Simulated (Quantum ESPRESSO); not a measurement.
**Run report: Ce, band-structure run (part 1 of 3)**

System: Ce (1 atom in the cell).
Method: Kohn-Sham DFT of a periodic cell, PBEsol, SSSP 1.3 efficiency PBE, spin-polarised (Quantum ESPRESSO 7.5).

The structure derives from a Materials Project entry.

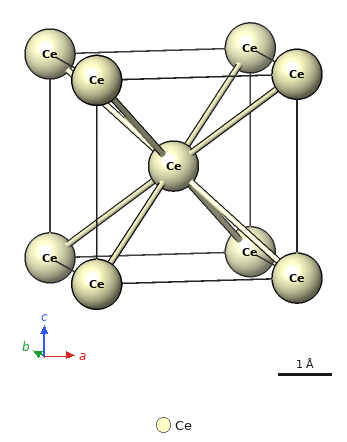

Figure 1. The structure as given in the input (ball-and-stick view of the cell 2 times as large as that of the calculation, set on its symmetry axes, seen slightly off an axis). An atom can appear more than once, as a periodic image. Near neighbours in the periodic cell (some may lie outside the picture): Ce has 8 Ce at 3.37 Å.

The input:
```
&CONTROL
  calculation = 'scf'
  prefix = 'pwscf'
  outdir = './tmp'
  pseudo_dir = './pseudo'
  tprnfor = .true.
  tstress = .true.
  disk_io = 'low'
/
&SYSTEM
  ibrav = 0
  nat = 1
  ntyp = 1
  ecutwfc = 55
  ecutrho = 440
  nbnd = 15
  input_dft = 'pbesol'
  occupations = 'smearing'
  smearing = 'fd'
  degauss = 0.00367493
  nspin = 2
  starting_magnetization(1) = 0.0833
/
&ELECTRONS
  conv_thr = 2d-10
  electron_maxstep = 120
  mixing_beta = 0.3
/
ATOMIC_SPECIES
Ce   140.1160 Ce.paw.z_12.atompaw.wentzcovitch.v1.2.upf
CELL_PARAMETERS angstrom
  -1.9432985503    1.9432985503    1.9432985503
   1.9432985503   -1.9432985503    1.9432985503
   1.9432985503    1.9432985503   -1.9432985503
ATOMIC_POSITIONS crystal
Ce     0.0000000000    0.0000000000    0.0000000000
K_POINTS automatic
10 10 10 0 0 0
```

File bands.in:
```
&CONTROL
  calculation = 'bands'
  prefix = 'pwscf'
  outdir = './tmp'
  pseudo_dir = './pseudo'
  disk_io = 'low'
  verbosity = 'high'
/
&SYSTEM
  ibrav = 0
  nat = 1
  ntyp = 1
  ecutwfc = 55
  ecutrho = 440
  nbnd = 15
  input_dft = 'pbesol'
  occupations = 'smearing'
  smearing = 'fd'
  degauss = 0.00367493
  nspin = 2
  starting_magnetization(1) = 0.0833
/
&ELECTRONS
  conv_thr = 1d-08
  electron_maxstep = 120
  mixing_beta = 0.3
  diago_full_acc = .true.
  startingwfc = 'random'
/
ATOMIC_SPECIES
Ce   140.1160 Ce.paw.z_12.atompaw.wentzcovitch.v1.2.upf
CELL_PARAMETERS angstrom
  -1.9432985503    1.9432985503    1.9432985503
   1.9432985503   -1.9432985503    1.9432985503
   1.9432985503    1.9432985503   -1.9432985503
ATOMIC_POSITIONS crystal
Ce     0.0000000000    0.0000000000    0.0000000000
K_POINTS crystal
60
 0.0000000000  0.0000000000  0.0000000000 1
 0.0416666667 -0.0416666667  0.0416666667 1
 0.0833333333 -0.0833333333  0.0833333333 1
 0.1250000000 -0.1250000000  0.1250000000 1
 0.1666666667 -0.1666666667  0.1666666667 1
 0.2083333333 -0.2083333333  0.2083333333 1
 0.2500000000 -0.2500000000  0.2500000000 1
 0.2916666667 -0.2916666667  0.2916666667 1
 0.3333333333 -0.3333333333  0.3333333333 1
 0.3750000000 -0.3750000000  0.3750000000 1
 0.4166666667 -0.4166666667  0.4166666667 1
 0.4583333333 -0.4583333333  0.4583333333 1
 0.5000000000 -0.5000000000  0.5000000000 1
 0.4375000000 -0.4375000000  0.5000000000 1
 0.3750000000 -0.3750000000  0.5000000000 1
 0.3125000000 -0.3125000000  0.5000000000 1
 0.2500000000 -0.2500000000  0.5000000000 1
 0.1875000000 -0.1875000000  0.5000000000 1
 0.1250000000 -0.1250000000  0.5000000000 1
 0.0625000000 -0.0625000000  0.5000000000 1
 0.0000000000  0.0000000000  0.5000000000 1
 0.0000000000  0.0000000000  0.4444444444 1
 0.0000000000  0.0000000000  0.3888888889 1
 0.0000000000  0.0000000000  0.3333333333 1
 0.0000000000  0.0000000000  0.2777777778 1
 0.0000000000  0.0000000000  0.2222222222 1
 0.0000000000  0.0000000000  0.1666666667 1
 0.0000000000  0.0000000000  0.1111111111 1
 0.0000000000  0.0000000000  0.0555555556 1
 0.0000000000  0.0000000000  0.0000000000 1
 0.0227272727  0.0227272727  0.0227272727 1
 0.0454545455  0.0454545455  0.0454545455 1
 0.0681818182  0.0681818182  0.0681818182 1
 0.0909090909  0.0909090909  0.0909090909 1
 0.1136363636  0.1136363636  0.1136363636 1
 0.1363636364  0.1363636364  0.1363636364 1
 0.1590909091  0.1590909091  0.1590909091 1
 0.1818181818  0.1818181818  0.1818181818 1
 0.2045454545  0.2045454545  0.2045454545 1
 0.2272727273  0.2272727273  0.2272727273 1
 0.2500000000  0.2500000000  0.2500000000 1
 0.2708333333  0.1875000000  0.2708333333 1
 0.2916666667  0.1250000000  0.2916666667 1
 0.3125000000  0.0625000000  0.3125000000 1
 0.3333333333  0.0000000000  0.3333333333 1
 0.3541666667 -0.0625000000  0.3541666667 1
 0.3750000000 -0.1250000000  0.3750000000 1
 0.3958333333 -0.1875000000  0.3958333333 1
 0.4166666667 -0.2500000000  0.4166666667 1
 0.4375000000 -0.3125000000  0.4375000000 1
 0.4583333333 -0.3750000000  0.4583333333 1
 0.4791666667 -0.4375000000  0.4791666667 1
 0.5000000000 -0.5000000000  0.5000000000 1
 0.2500000000  0.2500000000  0.2500000000 1
 0.2083333333  0.2083333333  0.2916666667 1
 0.1666666667  0.1666666667  0.3333333333 1
 0.1250000000  0.1250000000  0.3750000000 1
 0.0833333333  0.0833333333  0.4166666667 1
 0.0416666667  0.0416666667  0.4583333333 1
 0.0000000000  0.0000000000  0.5000000000 1
```

Run as:
```bash
OMP_NUM_THREADS=1 mpirun -n 2 pw.x -nk 2 -in pw.in > pw.out
OMP_NUM_THREADS=1 mpirun -n 2 pw.x -nk 2 -in bands.in > bands.out
```

Output:
```
This program is part of the open-source Quantum ESPRESSO suite
     for quantum simulation of materials; please cite
         "P. Giannozzi et al., J. Phys.:Condens. Matter 21 395502 (2009);
         "P. Giannozzi et al., J. Phys.:Condens. Matter 29 465901 (2017);
         "P. Giannozzi et al., J. Chem. Phys. 152 154105 (2020);
          URL
     in publications or presentations arising from this work. More details at

     file Ce.paw.z_12.atompaw.wentzcovitch.v1.2.upf: wavefunction(s)  6S 0P 5D 0D 4F 0F renormalized

     IMPORTANT: XC functional enforced from input :
     Exchange-correlation= PBESOL
                           (   1   4  10   8   0   0   0)
     Any further DFT definition will be discarded
     Please, verify this is what you really want

     Message from routine setup:
     using ibrav=0 with symmetry is DISCOURAGED, use correct ibrav instead

     K-points division:     npool     =       2
     Subspace diagonalization in iterative solution of the eigenvalue problem:
     a serial algorithm will be used

     G-vector sticks info
     --------------------
     sticks:   dense  smooth     PW     G-vecs:    dense   smooth      PW
     Sum        1339     661    241                30885    10889    2347

     Using Slab Decomposition

     bravais-lattice index     =            0
     lattice parameter (alat)  =       6.3606  a.u.
     unit-cell volume          =     198.0958 (a.u.)^3
     number of atoms/cell      =            1
     number of atomic types    =            1
     number of electrons       =        12.00
     number of Kohn-Sham states=           15
     kinetic-energy cutoff     =      55.0000  Ry
     charge density cutoff     =     440.0000  Ry
     scf convergence threshold =      2.0E-10
     mixing beta               =       0.3000
     number of iterations used =            8  plain     mixing
     Exchange-correlation= PBESOL
                           (   1   4  10   8   0   0   0)

     celldm(1)=   6.360614  celldm(2)=   0.000000  celldm(3)=   0.000000
     celldm(4)=   0.000000  celldm(5)=   0.000000  celldm(6)=   0.000000

     crystal axes: (cart. coord. in units of alat)
               a(1) = (  -0.577350   0.577350   0.577350 )
               a(2) = (   0.577350  -0.577350   0.577350 )
               a(3) = (   0.577350   0.577350  -0.577350 )

     reciprocal axes: (cart. coord. in units 2 pi/alat)
               b(1) = ( -0.000000  0.866025  0.866025 )
               b(2) = (  0.866025 -0.000000  0.866025 )
               b(3) = (  0.866025  0.866025  0.000000 )

     PseudoPot. # 1 for Ce read from file:
     Ce.paw.z_12.atompaw.wentzcovitch.v1.2.upf
     Pseudo is Projector augmented-wave + core cor, Zval = 12.0
     Generated using ATOMPAW code
     Shape of augmentation charge: BESSEL
     Using radial grid of 1102 points,  8 beta functions with:
                l(1) =   0
                l(2) =   0
                l(3) =   1
                l(4) =   1
                l(5) =   2
                l(6) =   2
                l(7) =   3
                l(8) =   3
     Q(r) pseudized with 0 coefficients

     atomic species   valence    mass     pseudopotential
     Ce               12.00   140.11600     Ce( 1.00)

     Starting magnetic structure
     atomic species   magnetization
     Ce              0.083

     48 Sym. Ops., with inversion, found

   Cartesian axes

     site n.     atom                  positions (alat units)
         1        Ce     tau(   1) = (   0.0000000   0.0000000   0.0000000  )

     number of k points=    47  Fermi-Dirac smearing, width (Ry)=  0.0037
                       cart. coord. in units 2pi/alat
        k(    1) = (   0.0000000   0.0000000   0.0000000), wk =   0.0010000
        k(    2) = (   0.0866025   0.0866025   0.0000000), wk =   0.0120000
        k(    3) = (   0.1732051   0.1732051   0.0000000), wk =   0.0120000
        k(    4) = (   0.2598076   0.2598076   0.0000000), wk =   0.0120000
        k(    5) = (   0.3464102   0.3464102   0.0000000), wk =   0.0120000
        k(    6) = (  -0.4330127  -0.4330127   0.0000000), wk =   0.0060000
        k(    7) = (   0.1732051   0.0866025   0.0866025), wk =   0.0240000
        k(    8) = (   0.2598076   0.1732051   0.0866025), wk =   0.0480000
        k(    9) = (   0.3464102   0.2598076   0.0866025), wk =   0.0480000
        k(   10) = (   0.4330127   0.3464102   0.0866025), wk =   0.0480000
        k(   11) = (   0.3464102   0.1732051   0.1732051), wk =   0.0240000
        k(   12) = (   0.4330127   0.2598076   0.1732051), wk =   0.0480000
        k(   13) = (   0.5196152   0.3464102   0.1732051), wk =   0.0240000
        k(   14) = (   0.5196152   0.2598076   0.2598076), wk =   0.0240000
        k(   15) = (   0.1732051   0.1732051   0.1732051), wk =   0.0080000
        k(   16) = (   0.2598076   0.2598076   0.1732051), wk =   0.0240000
        k(   17) = (   0.3464102   0.3464102   0.1732051), wk =   0.0240000
        k(   18) = (   0.4330127   0.4330127   0.1732051), wk =   0.0120000
        k(   19) = (   0.0000000   0.0000000   0.1732051), wk =   0.0060000
        k(   20) = (   0.3464102   0.2598076   0.2598076), wk =   0.0240000
        k(   21) = (   0.4330127   0.3464102   0.2598076), wk =   0.0480000
        k(   22) = (   0.0000000  -0.0866025   0.2598076), wk =   0.0240000
        k(   23) = (   0.5196152   0.3464102   0.3464102), wk =   0.0080000
        k(   24) = (  -0.0000000  -0.1732051   0.3464102), wk =   0.0240000
        k(   25) = (   0.0866025  -0.0866025   0.3464102), wk =   0.0240000
        k(   26) = (   0.0000000  -0.2598076   0.4330127), wk =   0.0240000
        k(   27) = (   0.0866025  -0.1732051   0.4330127), wk =   0.0480000
        k(   28) = (  -0.8660254  -0.3464102  -0.3464102), wk =   0.0120000
        k(   29) = (  -0.7794229  -0.2598076  -0.3464102), wk =   0.0480000
        k(   30) = (  -0.6928203  -0.1732051  -0.3464102), wk =   0.0240000
        k(   31) = (  -0.6928203  -0.2598076  -0.2598076), wk =   0.0240000
        k(   32) = (   0.3464102   0.3464102   0.3464102), wk =   0.0080000
        k(   33) = (   0.4330127   0.4330127   0.3464102), wk =   0.0120000
        k(   34) = (   0.0000000   0.0000000   0.3464102), wk =   0.0060000
        k(   35) = (  -0.0000000  -0.0866025   0.4330127), wk =   0.0240000
        k(   36) = (   0.0000000  -0.1732051   0.5196152), wk =   0.0240000
        k(   37) = (   0.0866025  -0.0866025   0.5196152), wk =   0.0240000
        k(   38) = (  -0.8660254  -0.2598076  -0.2598076), wk =   0.0120000
        k(   39) = (  -0.7794229  -0.1732051  -0.2598076), wk =   0.0480000
        k(   40) = (  -0.6928203  -0.1732051  -0.1732051), wk =   0.0080000
        k(   41) = (  -0.0000000  -0.0000000   0.5196152), wk =   0.0060000
        k(   42) = (   0.0000000  -0.0866025   0.6062178), wk =   0.0240000
        k(   43) = (  -0.8660254  -0.1732051  -0.1732051), wk =   0.0120000
        k(   44) = (  -0.7794229  -0.0866025  -0.1732051), wk =   0.0240000
        k(   45) = (   0.0000000   0.0000000   0.6928203), wk =   0.0060000
        k(   46) = (  -0.8660254  -0.0866025  -0.0866025), wk =   0.0120000
        k(   47) = (  -0.8660254  -0.8660254  -0.8660254), wk =   0.0010000

     Dense  grid:    30885 G-vectors     FFT dimensions: (  45,  45,  45)

     Smooth grid:    10889 G-vectors     FFT dimensions: (  32,  32,  32)

     Generating pointlists ...
     new r_m :   0.4125 (alat units)  2.6238 (a.u.) for type    1

     Initial potential from superposition of free atoms

     starting charge      11.9930, renormalised to      12.0000
     Starting wfcs are   32 randomized atomic wfcs
     Checking if some PAW data can be deallocated...

     Self-consistent Calculation

     iteration #  1     ecut=    55.00 Ry     beta= 0.30
     Davidson diagonalization with overlap
     ethr =  1.00E-02,  avg # of iterations =  1.6

     Threshold (ethr) on eigenvalues was too large:
     Diagonalizing with lowered threshold

     Davidson diagonalization with overlap
     ethr =  6.70E-04,  avg # of iterations =  1.3

     total energy              =    -475.36370364 Ry
     estimated scf accuracy    <       0.08616446 Ry

     total magnetization       =     0.76 Bohr mag/cell
     absolute magnetization    =     0.76 Bohr mag/cell

     iteration #  2     ecut=    55.00 Ry     beta= 0.30
     Davidson diagonalization with overlap
     ethr =  7.18E-04,  avg # of iterations =  1.3

     total energy              =    -475.35397463 Ry
     estimated scf accuracy    <       0.20812703 Ry

     total magnetization       =     1.78 Bohr mag/cell
     absolute magnetization    =     1.78 Bohr mag/cell

     iteration #  3     ecut=    55.00 Ry     beta= 0.30
     Davidson diagonalization with overlap
     ethr =  7.18E-04,  avg # of iterations =  1.1

     total energy              =    -475.37559743 Ry
     estimated scf accuracy    <       0.02613103 Ry

     total magnetization       =     0.87 Bohr mag/cell
     absolute magnetization    =     0.87 Bohr mag/cell

     iteration #  4     ecut=    55.00 Ry     beta= 0.30
     Davidson diagonalization with overlap
     ethr =  2.18E-04,  avg # of iterations =  1.0

     total energy              =    -475.37777930 Ry
     estimated scf accuracy    <       0.00026372 Ry

     total magnetization       =     1.04 Bohr mag/cell
     absolute magnetization    =     1.04 Bohr mag/cell

     iteration #  5     ecut=    55.00 Ry     beta= 0.30
     Davidson diagonalization with overlap
     ethr =  2.20E-06,  avg # of iterations =  4.5

     negative rho (up, down):  0.000E+00 5.994E-07

     total energy              =    -475.37805917 Ry
     estimated scf accuracy    <       0.00009003 Ry

     total magnetization       =     0.99 Bohr mag/cell
     absolute magnetization    =     0.99 Bohr mag/cell

     iteration #  6     ecut=    55.00 Ry     beta= 0.30
     Davidson diagonalization with overlap
     ethr =  7.50E-07,  avg # of iterations =  2.0

     total energy              =    -475.37809852 Ry
     estimated scf accuracy    <       0.00020077 Ry

     total magnetization       =     0.95 Bohr mag/cell
     absolute magnetization    =     0.95 Bohr mag/cell

     iteration #  7     ecut=    55.00 Ry     beta= 0.30
     Davidson diagonalization with overlap
     ethr =  7.50E-07,  avg # of iterations =  1.1

     total energy              =    -475.37810766 Ry
     estimated scf accuracy    <       0.00006710 Ry

     total magnetization       =     0.94 Bohr mag/cell
     absolute magnetization    =     0.94 Bohr mag/cell

     iteration #  8     ecut=    55.00 Ry     beta= 0.30
     Davidson diagonalization with overlap
     ethr =  5.59E-07,  avg # of iterations =  1.1

     total energy              =    -475.37812093 Ry
     estimated scf accuracy    <       0.00001684 Ry
```

The PBEsol band structure behind this took 85 s (wall time) on 2 MPI ranks of Arm Neoverse V1. The host was shared, so the time is rough.
